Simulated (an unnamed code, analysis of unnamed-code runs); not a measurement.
# A hop of Ca in CaSeO3 (P2_1/c), charge 0, part 3 of 3

How high is the barrier when Ca changes place in CaSeO3 (P2_1/c)? The case: V_Ca hop (3.8 Å), charge 0, in a cell of 40 host atoms with 1 Ca taken out.

unnamed code; plane-wave PAW DFT, r2SCAN; nudged elastic band between two relaxed defect structures.

So far: The starting structure; Relaxation of the start point, charge 0; Relaxation of the end point, charge 0.

## (4) Nudged elastic band, charge 0

5 movable images are laid between the ends on straight lines. Each image feels the true force across the path and a spring force along it. The highest image is set to climb to the top of the path.

This step: plane-wave PAW DFT, r2SCAN; nudged elastic band between two relaxed defect structures.

File q0.neb/input.yaml:

```yaml
crystal:
  lattice:
    - [6.39837574, 6.79528022, -0.01026838]
    - [-6.39837574, 6.79528022, 0.01026838]
    - [-4.94075515, 0.0, 6.5249436]
  atoms:
    - { symbol: Ca, position: [0.35307919, 0.51945188, 0.11038937] }
    - { symbol: Ca, position: [0.8684051, 0.00472235, 0.12758118] }
    - { symbol: Ca, position: [0.23982961, 0.38565192, 0.64051587] }
    - { symbol: Ca, position: [0.7391388, 0.88187777, 0.6215635] }
    - { symbol: Ca, position: [0.24668349, 0.11838454, 0.36808473] }
    - { symbol: Ca, position: [0.76749922, 0.60838167, 0.36765752] }
    - { symbol: Ca, position: [0.13404812, 0.99867169, 0.874762] }
    - { symbol: Se, position: [0.49628425, 0.85678484, 0.9055127] }
    - { symbol: Se, position: [0.97986544, 0.35437673, 0.90099197] }
    - { symbol: Se, position: [0.41619837, 0.73511783, 0.41855504] }
    - { symbol: Se, position: [0.90335812, 0.25165775, 0.3985879] }
    - { symbol: Se, position: [0.10452964, 0.7387436, 0.60153525] }
    - { symbol: Se, position: [0.58476232, 0.24535202, 0.58138351] }
    - { symbol: Se, position: [0.0095105, 0.65766777, 0.09254292] }
    - { symbol: Se, position: [0.50329342, 0.15867056, 0.10218894] }
    - { symbol: O, position: [0.00604719, 0.41371986, 0.68994511] }
    - { symbol: O, position: [0.51720815, 0.92527262, 0.69086217] }
    - { symbol: O, position: [0.1554633, 0.77030616, 0.80585992] }
    - { symbol: O, position: [0.65931907, 0.22958616, 0.81200077] }
    - { symbol: O, position: [0.37756959, 0.30202426, 0.47535855] }
    - { symbol: O, position: [0.89487504, 0.7993694, 0.47758354] }
    - { symbol: O, position: [0.33098456, 0.74876632, 0.18398656] }
    - { symbol: O, position: [0.88310257, 0.20727098, 0.21528903] }
    - { symbol: O, position: [0.13793437, 0.89534392, 0.43380447] }
    - { symbol: O, position: [0.60896802, 0.41771011, 0.42568221] }
    - { symbol: O, position: [0.48011267, 0.08664112, 0.31688215] }
    - { symbol: O, position: [0.99822551, 0.59311946, 0.31377985] }
    - { symbol: O, position: [0.39676323, 0.56141386, 0.56781765] }
    - { symbol: O, position: [0.86873648, 0.09440039, 0.56774124] }
    - { symbol: O, position: [0.42689283, 0.36387459, 0.98458761] }
    - { symbol: O, position: [0.95559267, 0.8679346, 0.98412874] }
    - { symbol: O, position: [0.34801782, 0.12120491, 0.93662256] }
    - { symbol: O, position: [0.84381905, 0.63649926, 0.92847373] }
    - { symbol: O, position: [0.11444643, 0.19570706, 0.54206761] }
    - { symbol: O, position: [0.61666385, 0.7082211, 0.49006455] }
    - { symbol: O, position: [0.04918161, 0.14294638, 0.01819196] }
    - { symbol: O, position: [0.54073129, 0.65067587, 0.02491105] }
    - { symbol: O, position: [0.14611753, 0.37934696, 0.07004636] }
    - { symbol: O, position: [0.66523197, 0.87384309, 0.07631959] }
basis:
  ecutwfc: 500
  xc_grid: 2
hamiltonian:
  xc: r2scan
kpoints:
  mp_grid: { grid: [1, 1, 1] }
scf:
  occupations: { method: fermi_dirac, width: 0.01 }
  max_iter: 80
output:
  forces: true
neb:
  images: 5
  f_tol: 0.05
  climbing: true
  initial_path: linear
  max_iterations: 45
  order_check: false
  final_atoms:
    - { symbol: Ca, position: [0.35589962, 0.52378094, 0.1315657] }
    - { symbol: Ca, position: [0.86526417, 0.00359697, 0.13035818] }
    - { symbol: Ca, position: [0.62827971, 0.49640403, 0.87609232] }
[... 6 atom lines left out ...]
    - { symbol: Se, position: [0.40425538, 0.76710889, 0.40505706] }
[... 1 atom line left out ...]
    - { symbol: Se, position: [0.10140779, 0.73655708, 0.59739454] }
    - { symbol: Se, position: [0.60467089, 0.25251345, 0.59363059] }
[... 1 atom line left out ...]
    - { symbol: Se, position: [0.48188397, 0.17327132, 0.0796688] }
[... 3 atom lines left out ...]
    - { symbol: O, position: [0.67289593, 0.27444496, 0.807733] }
    - { symbol: O, position: [0.39851099, 0.29702094, 0.4744223] }
[... 7 atom lines left out ...]
    - { symbol: O, position: [0.38288369, 0.60182916, 0.56949808] }
[... 1 atom line left out ...]
    - { symbol: O, position: [0.45423292, 0.37394423, 1.00686461] }
[... 1 atom line left out ...]
    - { symbol: O, position: [0.30825775, 0.15269268, 0.93184944] }
[... 2 atom lines left out ...]
    - { symbol: O, position: [0.61471122, 0.7125988, 0.51414094] }
[... 1 atom line left out ...]
    - { symbol: O, position: [0.54678856, 0.65130246, 0.02147708] }
[... 1 atom line left out ...]
    - { symbol: O, position: [0.64231363, 0.89462266, 0.0651363] }
```

Run with:

```
> dft run input.yaml --threads 4 --pin off --max-ram 7536MiB --backend cpu --events-out ev --progress --plain --runs-dir out
```

Numbers of over 12 decimals in the logs are rounded to 6 here.

Log:

```text
[...]
Warning: neb: disabling space-group detection — the band's intermediate images generally break the endpoint symmetry, so no spatial operation reduces the k-mesh or symmetrises the density, except that a semilocal band can use its path's symmetry ahead of [...]
[...]
parallel-image band execution: 4 concurrent image workers
NEB image 0
Crystal: 39 atoms, lattice volume = 566.703 Å³
Basis set: ecut = 500 eV, 14363 PW (Γ), exchange–correlation on 144×144×120 points (8 copies of the dense FFT grid, shifted against one another)
Bands: 210, of which v1, the nominal top of the filled ones, is band 171 counted from 1 (170 counted from 0)
Symmetry: 1 space group operations
k-points: 1
[...]
SCF iter   1: F=-70229.552551 eV  HF=-70231.558146 eV  |F-HF|=2.01e0  |Δ(HF+E_count)|=         —  Δρ=1.86e-2  dr2=3.12e0  dr2_τ=1.94e0  ethr=1.77e-3  ⟨swp⟩=6.0  Hψ=868  notcnv=0  defer=19
[...]
SCF iter  16: F=-70231.623207 eV  HF=-70231.623207 eV  |F-HF|=2.18e-10  |Δ(HF+E_count)|=   2.65e-8  Δρ=3.69e-6  dr2=7.56e-8  dr2_τ=1.63e-8  ethr=2.92e-11  ⟨swp⟩=3.0  Hψ=637  notcnv=0
SCF 1 converged in 16 iterations: F = -70231.623207 eV  dr2 = 7.56e-8
[...]
NSCF: frozen V_eff on 1 k-points
NEB image 6
SCF iter   1: F=-70229.594205 eV  HF=-70231.572023 eV  |F-HF|=1.98e0  |Δ(HF+E_count)|=         —  Δρ=1.85e-2  dr2=3.08e0  dr2_τ=1.94e0  ethr=1.77e-3  ⟨swp⟩=6.0  Hψ=868  notcnv=0  defer=19
[...]
SCF iter  17: F=-70231.623406 eV  HF=-70231.623406 eV  |F-HF|=8.60e-9  |Δ(HF+E_count)|=   4.71e-9  Δρ=1.48e-6  dr2=1.81e-8  dr2_τ=2.09e-9  ethr=2.92e-11  ⟨swp⟩=3.0  Hψ=480  notcnv=0
SCF 2 converged in 17 iterations: F = -70231.623406 eV  dr2 = 1.81e-8
[...]
NEB end point (image 0): max|allowed force component| = 1.550e-2 eV/Å (the criterion of neb.relax_end_points is 1.000e-2)
NEB end point (image 6): max|allowed force component| = 6.799e-3 eV/Å (the criterion of neb.relax_end_points is 1.000e-2)
NEB image 1
SCF iter   1: F=-70227.202573 eV  HF=-70229.772238 eV  |F-HF|=2.57e0  |Δ(HF+E_count)|=         —  Δρ=1.96e-2  dr2=3.75e0  dr2_τ=2.00e0  ethr=1.77e-3  ⟨swp⟩=6.0  Hψ=868  notcnv=0  defer=20
[...]
SCF iter  18: F=-70230.131623 eV  HF=-70230.131623 eV  |F-HF|=6.95e-8  |Δ(HF+E_count)|=   8.48e-9  Δρ=3.02e-6  dr2=8.85e-8  dr2_τ=4.06e-9  ethr=2.92e-11  ⟨swp⟩=3.0  Hψ=504  notcnv=0
SCF 3 converged in 18 iterations: F = -70230.131623 eV  dr2 = 8.85e-8
NEB image 2
SCF iter   1: F=-70223.301407 eV  HF=-70224.051721 eV  |F-HF|=7.50e-1  |Δ(HF+E_count)|=         —  Δρ=1.49e-2  dr2=1.83e0  dr2_τ=2.15e0  ethr=1.77e-3  ⟨swp⟩=6.0  Hψ=868  notcnv=0  defer=19
[...]
SCF iter  35: F=-70224.628409 eV  HF=-70224.628409 eV  |F-HF|=7.19e-8  |Δ(HF+E_count)|=   1.42e-8  Δρ=3.06e-6  dr2=8.24e-8  dr2_τ=1.21e-9  ethr=2.92e-11  ⟨swp⟩=2.0  Hψ=681  notcnv=0
SCF 4 converged in 35 iterations: F = -70224.628409 eV  dr2 = 8.24e-8
NEB image 3
SCF iter   1: F=-70217.493118 eV  HF=-70219.045399 eV  |F-HF|=1.55e0  |Δ(HF+E_count)|=         —  Δρ=1.81e-2  dr2=2.75e0  dr2_τ=2.20e0  ethr=1.77e-3  ⟨swp⟩=6.0  Hψ=915  notcnv=0  defer=19
[...]
SCF iter  28: F=-70219.439699 eV  HF=-70219.439699 eV  |F-HF|=6.10e-8  |Δ(HF+E_count)|=   9.97e-9  Δρ=3.01e-6  dr2=7.19e-8  dr2_τ=1.03e-9  ethr=2.92e-11  ⟨swp⟩=4.0  Hψ=558  notcnv=0
SCF 5 converged in 28 iterations: F = -70219.439699 eV  dr2 = 7.19e-8
NEB image 4
SCF iter   1: F=-70220.404699 eV  HF=-70223.704991 eV  |F-HF|=3.30e0  |Δ(HF+E_count)|=         —  Δρ=2.19e-2  dr2=4.68e0  dr2_τ=2.26e0  ethr=1.77e-3  ⟨swp⟩=6.0  Hψ=868  notcnv=0  defer=19
[...]
SCF iter  29: F=-70223.954546 eV  HF=-70223.954546 eV  |F-HF|=6.19e-8  |Δ(HF+E_count)|=   5.44e-9  Δρ=3.08e-6  dr2=7.54e-8  dr2_τ=1.92e-9  ethr=2.92e-11  ⟨swp⟩=4.0  Hψ=558  notcnv=0
SCF 6 converged in 29 iterations: F = -70223.954546 eV  dr2 = 7.54e-8
NEB image 5
SCF iter   1: F=-70227.226769 eV  HF=-70229.888672 eV  |F-HF|=2.66e0  |Δ(HF+E_count)|=         —  Δρ=2.02e-2  dr2=3.87e0  dr2_τ=2.03e0  ethr=1.77e-3  ⟨swp⟩=6.0  Hψ=868  notcnv=0  defer=19
[...]
SCF iter  19: F=-70230.017136 eV  HF=-70230.017136 eV  |F-HF|=4.32e-8  |Δ(HF+E_count)|=   2.04e-8  Δρ=2.46e-6  dr2=5.21e-8  dr2_τ=8.40e-10  ethr=2.92e-11  ⟨swp⟩=3.0  Hψ=557  notcnv=0
SCF 7 converged in 19 iterations: F = -70230.017136 eV  dr2 = 5.21e-8
NEB iter   1: max|band force component| = 2.534e1 eV/Å  barrier→ = 12.1835 eV  barrier← = 12.1837 eV  Δτ_max = 0.2000 Å  (162 SCF iters)
[... from here on, the SCF cycles and remarks between the steps are left out ...]
NEB iter   2: max|band force component| = 1.162e1 eV/Å  barrier→ = 5.0313 eV  barrier← = 5.0315 eV  Δτ_max = 0.1786 Å  (112 SCF iters)
NEB iter   3: max|band force component| = 5.006e0 eV/Å  barrier→ = 2.7482 eV  barrier← = 2.7484 eV  Δτ_max = 0.1952 Å  (115 SCF iters)
NEB iter   4: max|band force component| = 1.991e0 eV/Å  barrier→ = 2.0094 eV  barrier← = 2.0096 eV  Δτ_max = 0.2000 Å  (89 SCF iters)
NEB iter   5: max|band force component| = 5.498e-1 eV/Å  barrier→ = 1.7845 eV  barrier← = 1.7847 eV  Δτ_max = 0.1162 Å  (86 SCF iters)
NEB iter   6: max|band force component| = 3.630e-1 eV/Å  barrier→ = 1.6950 eV  barrier← = 1.6952 eV  CI = image 3  Δτ_max = 0.1725 Å  (78 SCF iters)
NEB iter   7: max|band force component| = 4.095e-1 eV/Å  barrier→ = 1.7319 eV  barrier← = 1.7321 eV  CI = image 3  Δτ_max = 0.0865 Å  (78 SCF iters)
NEB iter   8: max|band force component| = 3.453e-1 eV/Å  barrier→ = 1.7194 eV  barrier← = 1.7196 eV  CI = image 3  Δτ_max = 0.0772 Å  (69 SCF iters)
NEB iter   9: max|band force component| = 2.082e-1 eV/Å  barrier→ = 1.6874 eV  barrier← = 1.6876 eV  CI = image 3  Δτ_max = 0.0869 Å  (73 SCF iters)
NEB iter  10: max|band force component| = 1.495e-1 eV/Å  barrier→ = 1.6687 eV  barrier← = 1.6689 eV  CI = image 3  Δτ_max = 0.0872 Å  (75 SCF iters)
NEB iter  11: max|band force component| = 1.106e-1 eV/Å  barrier→ = 1.6575 eV  barrier← = 1.6577 eV  CI = image 3  Δτ_max = 0.0541 Å  (74 SCF iters)
NEB iter  12: max|band force component| = 8.812e-2 eV/Å  barrier→ = 1.6544 eV  barrier← = 1.6546 eV  CI = image 3  Δτ_max = 0.0410 Å  (70 SCF iters)
NEB iter  13: max|band force component| = 6.908e-2 eV/Å  barrier→ = 1.6525 eV  barrier← = 1.6527 eV  CI = image 3  Δτ_max = 0.0149 Å  (63 SCF iters)
NEB iter  14: max|band force component| = 4.525e-2 eV/Å  barrier→ = 1.6517 eV  barrier← = 1.6519 eV  CI = image 3  Δτ_max = 0.0000 Å  (60 SCF iters)
NEB image 3
[...]
SCF iter   4: F=-70229.971468 eV  HF=-70229.971468 eV  |F-HF|=8.44e-10  |Δ(HF+E_count)|=   1.17e-8  Δρ=4.45e-7  dr2=1.63e-9  dr2_τ=2.06e-10  ethr=1.95e-11  ⟨swp⟩=2.0  Hψ=494  notcnv=0
SCF 73 converged in 4 iterations: F = -70229.971468 eV  dr2 = 1.63e-9
[...]
SCF converged after 4 iterations
Free energy (F): -70229.971468 eV
[...]
Internal energy: -70229.969738 eV  (E = F + TS)
E sigma→0 (E₀):  -70229.970603 eV
Entropy (-TS):   -0.001730 eV (-0.044 meV/atom)
Fermi energy:    5.531939 eV
[...]
--- Forces (eV/Å), atoms counted from 1 ---
  atom   1  Ca    -0.00500293    -0.00949539     0.00953498
  atom   2  Ca     0.00270718     0.00350128     0.00182595
  atom   3  Ca     0.00099105    -0.00680232     0.01011943
  [... 6 atoms left out ...]
  atom  10  Se     0.00384198    -0.02129937     0.02824031
  [... 2 atoms left out ...]
  atom  13  Se    -0.02684346    -0.02392182    -0.00887516
  [... 1 atom left out ...]
  atom  15  Se    -0.00000003    -0.00671231     0.01015910
  [... 3 atoms left out ...]
  atom  19  O     -0.00931646    -0.00803029    -0.00634056
  atom  20  O     -0.00763143     0.01608690    -0.00516299
  [... 7 atoms left out ...]
  atom  28  O      0.00993713     0.00677329    -0.01682605
  [... 1 atom left out ...]
  atom  30  O     -0.00177557    -0.00484557    -0.00471754
  [... 1 atom left out ...]
  atom  32  O     -0.00268124     0.00324398    -0.01117876
  [... 4 atoms left out ...]
  atom  37  O      0.00252608    -0.00518674    -0.01117210
  [... 2 atoms left out ...]
  max |Σ_I F_I| component: 8.07e-4 eV/Å
--- Band table (eV) ---
[...]
this run last wrote the band of iteration 14 to <dir>
--- NEB band (7 images, 14 band iterations, 1204 SCF iterations) ---
  forward barrier  = 1.651739 eV
  backward barrier = 1.651938 eV
  lagrangian_above_aufbau_ev (what the smearing adds, to first order; not taken off the barriers): saddle image -0.000292 eV, end points -0.001829 and -0.001888 eV
  climbing image's point = of an order that was not read
  energies are F+E_penalty+E_count in eV, relative to image 0
  image     s (Å)  Δ vs image 0  max|band force component| (eV/Å)
      0    0.0000      0.000000                                 —
      1    1.0105      0.463609                          2.799e-2
      2    2.0210      1.252718                          4.250e-2
  *   3    3.0316      1.651739                          2.826e-2
      4    3.8778      1.226627                          3.927e-2
      5    4.7240      0.357100                          4.525e-2
      6    5.5704     -0.000199                                 —
  climbing-image geometry (image 3):
  cell:  # Å, volume = 566.7034 Å³
    - [6.39837574, 6.79528022, -0.01026838]
    - [-6.39837574, 6.79528022, 0.01026838]
    - [-4.94075515, 0.0, 6.5249436]
  atoms:
    - { symbol: Ca, position: [0.358722, 0.527657, 0.138309] }
    - { symbol: Ca, position: [0.879043, -0.013798, 0.141896] }
    - { symbol: Ca, position: [0.473718, 0.405870, 0.734587] }
    - { symbol: Ca, position: [0.744430, 0.875761, 0.626585] }
    - { symbol: Ca, position: [0.266220, 0.107133, 0.406578] }
    - { symbol: Ca, position: [0.753297, 0.611331, 0.383158] }
    - { symbol: Ca, position: [0.125018, 1.016477, 0.837969] }
    - { symbol: Se, position: [0.492952, 0.856389, 0.909348] }
    - { symbol: Se, position: [1.001790, 0.335107, 0.938648] }
    - { symbol: Se, position: [0.383781, 0.791437, 0.363530] }
    - { symbol: Se, position: [0.891510, 0.264226, 0.369410] }
    - { symbol: Se, position: [0.102933, 0.732354, 0.611441] }
    - { symbol: Se, position: [0.619694, 0.221744, 0.592134] }
    - { symbol: Se, position: [-0.003432, 0.665954, 0.095886] }
    - { symbol: Se, position: [0.495595, 0.156983, 0.113494] }
    - { symbol: O, position: [-0.018716, 0.408712, 0.705217] }
    - { symbol: O, position: [0.526299, 0.904567, 0.707545] }
    - { symbol: O, position: [0.157502, 0.760412, 0.819594] }
    - { symbol: O, position: [0.703414, 0.231112, 0.816041] }
    - { symbol: O, position: [0.414224, 0.280241, 0.519627] }
    - { symbol: O, position: [0.891453, 0.791619, 0.493395] }
    - { symbol: O, position: [0.331040, 0.786569, 0.141272] }
    - { symbol: O, position: [0.840656, 0.218051, 0.176961] }
    - { symbol: O, position: [0.127953, 0.901272, 0.449139] }
    - { symbol: O, position: [0.622221, 0.404486, 0.425702] }
    - { symbol: O, position: [0.484501, 0.087033, 0.330813] }
    - { symbol: O, position: [0.945451, 0.655999, 0.272652] }
    - { symbol: O, position: [0.318597, 0.633083, 0.471774] }
    - { symbol: O, position: [0.863416, 0.105133, 0.544429] }
    - { symbol: O, position: [0.460596, 0.362028, 1.025889] }
    - { symbol: O, position: [0.943312, 0.876130, 0.949453] }
    - { symbol: O, position: [0.328817, 0.152271, 0.931127] }
    - { symbol: O, position: [0.849523, 0.622107, 0.933816] }
    - { symbol: O, position: [0.100915, 0.206392, 0.501288] }
    - { symbol: O, position: [0.592447, 0.713623, 0.493327] }
    - { symbol: O, position: [0.069366, 0.128214, 0.047013] }
    - { symbol: O, position: [0.544640, 0.650665, 0.037457] }
    - { symbol: O, position: [0.172781, 0.365885, 0.088540] }
    - { symbol: O, position: [0.647984, 0.889246, 0.078752] }
```

It took 18 min on 4 threads of Arm Neoverse V2, shared host; peak memory 3 GiB; 53 min of CPU time.

Images along the path:

```csv
image,path (Å),energy (eV),"Ca3: x, y, z (Å)"
0,0.000,0.0000,"-4.098, 4.250, 4.181"
1,1.010,0.4636,"-3.824, 4.559, 4.298"
2,2.021,1.2527,"-3.394, 5.211, 4.582"
3,3.032,1.6517,"-3.195, 5.977, 4.792"
4,3.878,1.2266,"-3.227, 6.731, 5.064"
5,4.724,0.3571,"-3.352, 7.335, 5.412"
6,5.570,-0.0002,"-3.485, 7.643, 5.715"
```

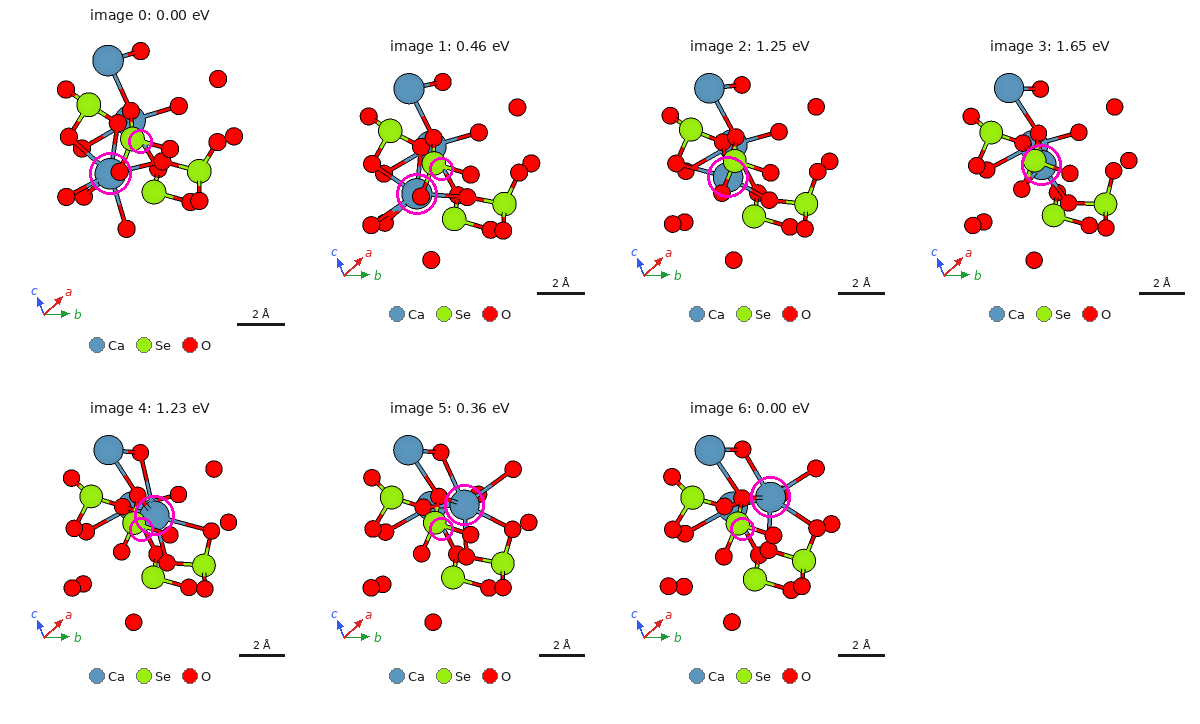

Images along the path; Ca3 is ringed. A ring with no atom in it marks the middle of the ideal hop. Bonds to atoms that aren't drawn are left out.

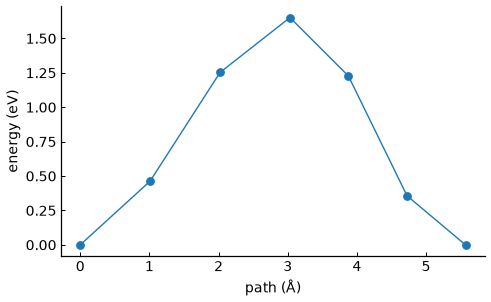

Energy along the path.

Read from the output:

```yaml
free_energy: -70229.9715 eV
smearing_term_ts: 0.001730 eV
barrier_forward: 1.652 eV
barrier_backward: 1.652 eV
end_less_start: -1.99e-4 eV
hop_length: 3.773 Å
```

Track of the atom that was set to move:

```csv
image,x (Å),y (Å),z (Å),nearest neighbour,distance (Å)
0,-4.098,4.25,4.181,O,2.322
1,-3.824,4.559,4.298,O,2.195
2,-3.394,5.211,4.582,O,2.108
3,-3.195,5.977,4.792,O,2.118
4,-3.227,6.731,5.064,O,2.194
5,-3.352,7.335,5.412,O,2.32
6,-3.485,7.643,5.715,O,2.329
```

The band met its tolerance of 0.05 eV/Å after 14 iterations, with image 3 on top (the start counts as 0). Ca3, which moves farthest between the ends, has 7 O at 2.32 to 2.53 Å nearest at the start and 4 O at 2.12 to 2.40 Å at the top.

## (5) Summary of results

- barrier forward: 1.65 eV
- barrier backward: 1.65 eV
- end less start: 0.00 eV
- hop length: 3.77 Å
- band iterations, as the log counts them: 14

The top of the band lies 1.65 eV above the start and 1.65 eV above the end. At an end point levels at the Fermi energy are partly filled, so the charge state there isn't a clean one. With an assumed prefactor of 1e13 per second it gives one hop a second along this one path at about 640 K; whether such hops link up through the crystal wasn't checked. At the top Ca3 stands 2.12 Å from its nearest O, 0.20 Å closer than at the start. The order of the top as a saddle was not checked for all atoms, so a bent path could be lower. Keep in mind: sampling at the zone centre alone can move energies of charged and open-shell states by tenths of an eV or more in cells of this size; periodic copies of the defect are only 8.2 Å apart.

[Logs are printed without paths, hosts, clocks, repeated set-up lines and the standing remarks that a program may print on its own settings, such as how far it seeks lower states.]

[Hosts, paths, dates, database ids (printed as entryN), source tags and the programs' standing remarks are cut or masked in the printed files.]
